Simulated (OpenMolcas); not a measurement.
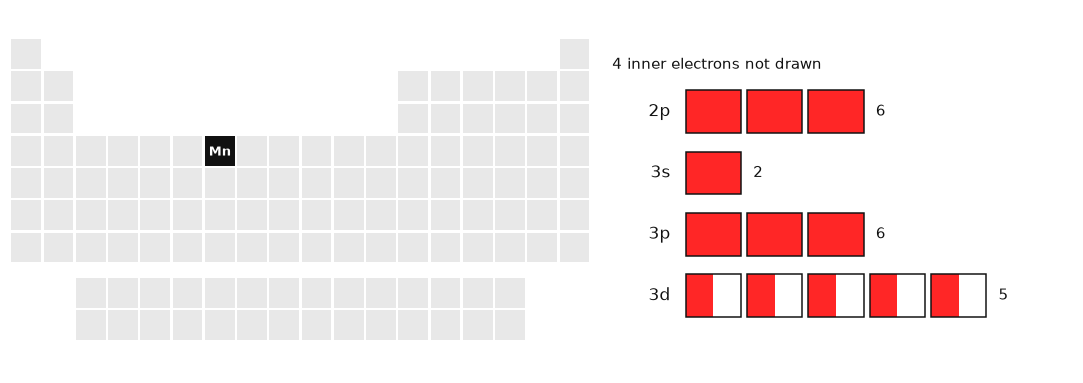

Figure 1. Left, the place of manganese in the periodic table; right, the outer shells of the leading configuration of the lowest level: a box for each of the 2l + 1 orbitals, shaded by the share of the shell that is filled, with the electron count at the right.

## Run report: Mn²⁺, multiconfigurational calculation (part 1 of 2)

System: Mn²⁺, among 6 point charges of −2 e at 1.56 Å, octahedron (Oh), whose field is part of the energies.
Method: state-averaged CASSCF, active space 5 electrons in the shell 3d, basis ANO-RCC-VDZP, DKH2 scalar Hamiltonian, spin-orbit coupling by RASSI with atomic mean-field integrals (OpenMolcas).

**The program's output (extracts)**
```
--- SEWARD ---
Basis set label: MN.ANO-RCC...5S4P2D1F.

      Electronic valence basis set:
      ------------------
      Associated Effective Charge  25.000000 au
      Associated Actual Charge     25.000000 au
      Nuclear Model: Point charge

      Shell  nPrim  nBasis  Cartesian Spherical Contaminant
         s      21       5        X
         p      15       4        X
         d      10       2                 X
         f       6       1                 X
                  Relativistic Douglas-Kroll-Hess integrals:
                    - DKH order of Hamiltonian: 2
                    - DKH order of Properties : 0
                  Atomic mean-field integrals
--- RASSCF ---
Wave function specifications:
      -----------------------------

      Number of closed shell electrons          18
      Number of electrons in active shells       5
      Max number of holes in RAS1 space          0
      Max nr of electrons in RAS3 space          0
      Number of inactive orbitals                9
      Number of active orbitals                  5
      Number of secondary orbitals              20
      Spin quantum number                      2.5
      State symmetry                             1
Orbital specifications:
      -----------------------

      Symmetry species                           1   2
                                                ag  au
      Frozen orbitals                            0   0
      Inactive orbitals                          3   6
      Active orbitals                            5   0
      RAS1 orbitals                              0   0
      RAS2 orbitals                              5   0
      RAS3 orbitals                              0   0
      Secondary orbitals                         7  13
      Deleted orbitals                           0   0
      Number of basis functions                 15  19
      Number of CSFs                             1
      Number of root(s) required                 1
      Iter CI   SX   CI       RASSCF       Energy    max ROT     max BLB   max BLB  Level Ln srch  Step   QN
          iter iter root      energy       change     param      element    value   shift minimum  type update
 Nr of preliminary CI iterations:   1
      Total energies have been shifted. Add                -1000.00 au
        1   1    7    1  -164.78437522    0.00E+00  -1.07E-01*   6  13 1  1.23E-01*  0.00   0.00    SX    NO
        2   1    7    1  -164.81414604   -2.98E-02*  5.50E-02    6  12 2  5.76E-02*  0.00   0.00    SX    NO
        3   1    7    1  -164.81600962   -1.86E-03* -3.53E-02    5  11 2 -6.85E-02*  0.00   0.00    SX    NO
        4   1    7    1  -164.81640545   -3.96E-04*  3.84E-02    4  10 2  6.38E-02*  0.00   0.00    SX    NO
        5   1    7    1  -164.81624998    1.55E-04* -1.28E-02    4  10 2 -6.46E-02*  0.00   0.50    LS   YES
        6   1    6    1  -164.81972009   -3.47E-03* -1.17E-02    5  11 2 -2.16E-02*  0.00   1.51    SX   YES
        7   1    6    1  -164.81981628   -9.62E-05*  1.10E-02    5  11 2  1.95E-02*  0.00   0.53    SX   YES
        8   1    6    1  -164.81987305   -5.68E-05* -5.12E-03    4  10 2 -1.77E-02*  0.00   0.52    LS   YES
        9   1    5    1  -164.82016640   -2.93E-04* -1.97E-04    8  15 1  3.14E-04*  0.00   1.02    QN   YES
       10   1    4    1  -164.82016657   -1.77E-07* -1.92E-05    8  15 1  1.79E-05   0.00   1.03    QN   YES
       11   1    3    1  -164.82016657   -1.53E-09   3.95E-06    5  12 1 -3.57E-06   0.00   1.20    QN   YES
      Convergence after 11 iterations
       12   1    3    1  -164.82016657   -5.28E-11   3.95E-06    6  12 2 -4.84E-07   0.00   1.20    QN   YES
      Natural orbitals and occupation numbers for root  1
      sym 1:   1.000000   1.000000   1.000000   1.000000   1.000000
::    RASSCF root number  1 Total energy:  -1164.82016657
--- RASSCF ---
Wave function specifications:
      -----------------------------

      Number of closed shell electrons          18
      Number of electrons in active shells       5
      Max number of holes in RAS1 space          0
      Max nr of electrons in RAS3 space          0
      Number of inactive orbitals                9
      Number of active orbitals                  5
      Number of secondary orbitals              20
      Spin quantum number                      1.5
      State symmetry                             1
Orbital specifications:
      -----------------------

      Symmetry species                           1   2
                                                ag  au
      Frozen orbitals                            0   0
      Inactive orbitals                          3   6
      Active orbitals                            5   0
      RAS1 orbitals                              0   0
      RAS2 orbitals                              5   0
      RAS3 orbitals                              0   0
      Secondary orbitals                         7  13
      Deleted orbitals                           0   0
      Number of basis functions                 15  19
      Number of CSFs                            24
      Number of root(s) required                24
      Iter CI   SX   CI       RASSCF       Energy    max ROT     max BLB   max BLB  Level Ln srch  Step   QN
          iter iter root      energy       change     param      element    value   shift minimum  type update
 Nr of preliminary CI iterations:   1
      Total energies have been shifted. Add                -1000.00 au
        1   1    3    0  -164.64156167    0.00E+00   2.41E-02    8  15 1 -2.66E-02*  0.00   0.00    SX    NO
        2   1    6    0  -164.64222497   -6.63E-04* -1.87E-02    5  10 2 -3.59E-02*  0.00   0.00    SX    NO
        3   1    6    0  -164.64223232   -7.35E-06*  1.96E-02    5  10 2  3.11E-02*  0.00   0.00    SX    NO
        4   1    6    0  -164.64216984    6.25E-05* -1.98E-02    5  10 2 -3.27E-02*  0.00   0.00    SX    NO
        5   1    6    0  -164.64216128    8.55E-06*  1.34E-02    5  10 2  3.31E-02*  0.00   0.50    SX   YES
        6   1    6    0  -164.64305692   -8.96E-04* -3.34E-03    5  10 2 -1.11E-02*  0.00   0.74    QN   YES
        7   1    5    0  -164.64317643   -1.20E-04* -1.13E-04    5  10 2 -2.27E-04*  0.00   1.03    QN   YES
        8   1    4    0  -164.64317653   -9.71E-08* -2.81E-06    5  10 2  1.47E-05   0.00   1.00    QN   YES
        9   1    3    0  -164.64317653   -1.37E-10  -7.16E-07    5  10 2  2.53E-06   0.00   1.23    QN   YES
      Convergence after  9 iterations
       10   1    3    0  -164.64317653   -4.77E-12  -7.16E-07    5  10 2 -4.52E-08   0.00   1.23    QN   YES
      Natural orbitals and occupation numbers for root  1
      sym 1:   1.964870   0.994400   1.003759   1.001907   0.035064
      Natural orbitals and occupation numbers for root  2
      sym 1:   1.008895   1.036678   0.068396   1.930346   0.955684
      Natural orbitals and occupation numbers for root  3
      sym 1:   1.009030   1.932227   0.066555   1.034544   0.957644
::    RASSCF root number  1 Total energy:  -1164.74575544
::    RASSCF root number  2 Total energy:  -1164.74575544
::    RASSCF root number  3 Total energy:  -1164.74575544
::    RASSCF root number  4 Total energy:  -1164.71504836
::    RASSCF root number  5 Total energy:  -1164.71504836
::    RASSCF root number  6 Total energy:  -1164.71504836
::    RASSCF root number  7 Total energy:  -1164.68451835
::    RASSCF root number  8 Total energy:  -1164.68451835
::    RASSCF root number  9 Total energy:  -1164.68190519
::    RASSCF root number 10 Total energy:  -1164.67173848
::    RASSCF root number 11 Total energy:  -1164.67173848
::    RASSCF root number 12 Total energy:  -1164.67173848
::    RASSCF root number 13 Total energy:  -1164.64398548
::    RASSCF root number 14 Total energy:  -1164.64398548
::    RASSCF root number 15 Total energy:  -1164.62320708
::    RASSCF root number 16 Total energy:  -1164.62320708
::    RASSCF root number 17 Total energy:  -1164.62320708
::    RASSCF root number 18 Total energy:  -1164.56885224
::    RASSCF root number 19 Total energy:  -1164.56183412
::    RASSCF root number 20 Total energy:  -1164.56183412
::    RASSCF root number 21 Total energy:  -1164.56183412
::    RASSCF root number 22 Total energy:  -1164.52524035
::    RASSCF root number 23 Total energy:  -1164.52524035
::    RASSCF root number 24 Total energy:  -1164.52524035
--- RASSCF ---
Wave function specifications:
      -----------------------------

      Number of closed shell electrons          18
      Number of electrons in active shells       5
      Max number of holes in RAS1 space          0
      Max nr of electrons in RAS3 space          0
      Number of inactive orbitals                9
      Number of active orbitals                  5
      Number of secondary orbitals              20
      Spin quantum number                      0.5
      State symmetry                             1
Orbital specifications:
      -----------------------

      Symmetry species                           1   2
                                                ag  au
      Frozen orbitals                            0   0
      Inactive orbitals                          3   6
      Active orbitals                            5   0
      RAS1 orbitals                              0   0
      RAS2 orbitals                              5   0
      RAS3 orbitals                              0   0
      Secondary orbitals                         7  13
      Deleted orbitals                           0   0
      Number of basis functions                 15  19
      Number of CSFs                            75
      Number of root(s) required                75
      Iter CI   SX   CI       RASSCF       Energy    max ROT     max BLB   max BLB  Level Ln srch  Step   QN
          iter iter root      energy       change     param      element    value   shift minimum  type update
 Nr of preliminary CI iterations:   1
      Total energies have been shifted. Add                -1000.00 au
        1   1    4    0  -164.53794535    0.00E+00  -1.38E-02    6  13 1 -1.57E-02*  0.00   0.00    SX    NO
        2   1    6    0  -164.53817738   -2.32E-04* -1.05E-02    5  10 2 -2.13E-02*  0.00   0.00    SX    NO
        3   1    6    0  -164.53816468    1.27E-05*  1.11E-02    5  10 2  1.88E-02*  0.00   0.00    SX    NO
        4   1    6    0  -164.53813266    3.20E-05*  1.15E-02    5  10 2 -2.01E-02*  0.00   0.00    SX    NO
        5   1    6    0  -164.53811091    2.18E-05* -8.05E-03    5  10 2  2.07E-02*  0.00   0.49    SX   YES
        6   1    6    0  -164.53845819   -3.47E-04* -2.18E-03    5  10 2 -7.75E-03*  0.00   0.73    QN   YES
        7   1    4    0  -164.53851662   -5.84E-05* -4.86E-05    5  10 2 -1.11E-04*  0.00   1.02    QN   YES
        8   1    3    0  -164.53851664   -2.10E-08* -1.12E-06    4  11 2  5.60E-06   0.00   1.00    QN   YES
        9   1    2    0  -164.53851664   -2.14E-11  -2.16E-07    6  12 2  9.71E-07   0.00   1.20    QN   YES
      Convergence after  9 iterations
       10   1    2    0  -164.53851664    0.00E+00  -2.16E-07    6  16 2  5.68E-08   0.00   1.20    QN   YES
      Natural orbitals and occupation numbers for root  1
      sym 1:   1.010189   1.958399   0.037308   1.949802   0.044302
      Natural orbitals and occupation numbers for root  2
      sym 1:   1.956390   1.013683   0.037130   1.946004   0.046793
      Natural orbitals and occupation numbers for root  3
      sym 1:   1.925152   1.929348   0.080107   1.041607   0.023786
::    RASSCF root number  1 Total energy:  -1164.72980777
::    RASSCF root number  2 Total energy:  -1164.72980777
::    RASSCF root number  3 Total energy:  -1164.72980777
::    RASSCF root number  4 Total energy:  -1164.68618617
::    RASSCF root number  5 Total energy:  -1164.67937171
::    RASSCF root number  6 Total energy:  -1164.67937171
::    RASSCF root number  7 Total energy:  -1164.67937171
::    RASSCF root number  8 Total energy:  -1164.67483219
::    RASSCF root number  9 Total energy:  -1164.67483219
::    RASSCF root number 10 Total energy:  -1164.67483219
::    RASSCF root number 11 Total energy:  -1164.66638927
::    RASSCF root number 12 Total energy:  -1164.66638927
::    RASSCF root number 13 Total energy:  -1164.63692331
::    RASSCF root number 14 Total energy:  -1164.63692331
::    RASSCF root number 15 Total energy:  -1164.63692331
::    RASSCF root number 16 Total energy:  -1164.62641304
::    RASSCF root number 17 Total energy:  -1164.62600375
::    RASSCF root number 18 Total energy:  -1164.62600375
::    RASSCF root number 19 Total energy:  -1164.61884232
::    RASSCF root number 20 Total energy:  -1164.61884232
::    RASSCF root number 21 Total energy:  -1164.61884232
::    RASSCF root number 22 Total energy:  -1164.60634188
::    RASSCF root number 23 Total energy:  -1164.60634188
::    RASSCF root number 24 Total energy:  -1164.60634188
::    RASSCF root number 25 Total energy:  -1164.59895396
::    RASSCF root number 26 Total energy:  -1164.58240216
::    RASSCF root number 27 Total energy:  -1164.58240216
::    RASSCF root number 28 Total energy:  -1164.58163364
::    RASSCF root number 29 Total energy:  -1164.58163364
::    RASSCF root number 30 Total energy:  -1164.58163364
```

(Continued in part 2.) Outcome of the run: converged.

Timing: the OpenMolcas run behind this took 21 s of wall time on one thread of Arm Neoverse V2. Launch command: `OMP_NUM_THREADS=1 MOLCAS_MEM=1689 MOLCAS_PROJECT=a pymolcas a.inp > a.log`. The host was shared with other jobs, which can slow a run.
